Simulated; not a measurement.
# Br_i in Na₃BrO by PBEsol and r²SCAN

A Br interstitial, placed in a void with 6 neighbours (Br_i) in Na₃BrO (Pm3̄m), in a supercell of 60 atoms, run with PBEsol and with r²SCAN, both on PBEsol geometries, the first with 2 × 2 × 2 k-points, the second with 1 × 1 × 1 k-points. Chemical potentials are those of the pure elements in each functional. For Br this is the Br-rich limit, where the defect costs the least; other conditions shift all charge states alike. Each panel has its own valence edge at zero. The table lists the levels that lie inside the gap in both.

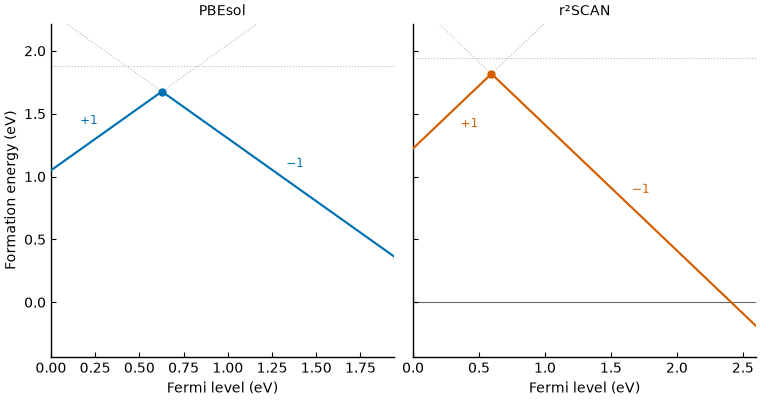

| level above the valence edge (eV) | PBEsol | r²SCAN |
| --- | --- | --- |
| ε(+1/−1) | 0.63 | 0.59 |
| gap | 1.94 | 2.60 |

The gap opens from 1.94 eV in PBEsol to 2.60 eV in r²SCAN. Through the gap the lowest state goes +1 → −1 in both. ε(+1/−1) moves down by 0.03 eV, counted from each one's valence edge. The k-points differ too, so differences of a tenth of an eV needn't come from the functional. Charge states from +1 to −1 were run. Only this site was run; in some charge states another one may be lower. Where a line runs below zero the crystal would take up the defect until the Fermi level has moved. Dotted lines continue the other charge states. The host's structure is taken as given; whether Na₃BrO has it at room conditions isn't tested.

Values given without a source come from calculations.

Wall times in the study that this comes from, which may hold more runs than are used here, all on 4 threads of Arm Neoverse V2, shared host:

| run | level | formula | atoms | charge | k-mesh | cutoff | runs | wall time |
| --- | --- | --- | --- | --- | --- | --- | --- | --- |
| relaxation of atoms | PBEsol | Na36Br13O12 | 61 | -1 to +1 | 1×1×1 | 420 eV | 2 | 81 s to 10 min each |
| relaxation of atoms | PBEsol, spin-polarised | Na36Br13O12 | 61 | 0 to +1 | 1×1×1 | 420 eV | 2 | 14 to 25 min each |
| SCF | PBEsol | Na3BrO | 15 | 0 | 1×2×2 to 2×4×4 | 420 eV | 2 | 2.1 to 3.4 s each |
| SCF and bands | PBEsol | Na3BrO | 5 | 0 | 6×6×6 | 420 eV | 2 | 1.5 to 1.6 s each |
| SCF, from a saved state | PBEsol | Na36Br13O12 | 61 | -1 to +1 | 2×2×2 | 420 eV | 2 | 91 s to 1.7 min each |
| SCF, from a saved state | PBEsol, spin-polarised | Na36Br13O12 | 61 | 0 | 2×2×2 | 420 eV | 3 | 3.5 to 5.4 min each |
| SCF and fields at the nuclei, from a saved state | PBEsol, spin-polarised | Na36Br13O12 | 61 | 0 to +1 | 2×2×2 | 420 eV | 2 | 4.9 to 6.2 min each |
| place-levels (post-processing) | PBEsol | Na36Br13O12 | 61 | 0 | – | – | 1 | 0.38 s |
| SCF | r2SCAN | Na36Br13O12 | 61 | -1 to +1 | 1×1×1 | 500 eV | 2 | 31 to 33 s each |
| SCF | r2SCAN, spin-polarised | Na36Br13O12 | 61 | 0 to +1 | 1×1×1 | 500 eV | 2 | 2.1 min each |
| SCF | r2SCAN | Na3BrO | 15 | 0 | 1×2×2 | 500 eV | 1 | 3.5 s |
| SCF and bands | r2SCAN | Na3BrO | 5 | 0 | 6×6×6 | 500 eV | 1 | 3.2 s |
| place-levels (post-processing) | r2SCAN | Na36Br13O12 | 61 | 0 | – | – | 1 | 0.21 s |

Each time is that of one step. Some steps read the files of earlier runs, which need not all be listed here.
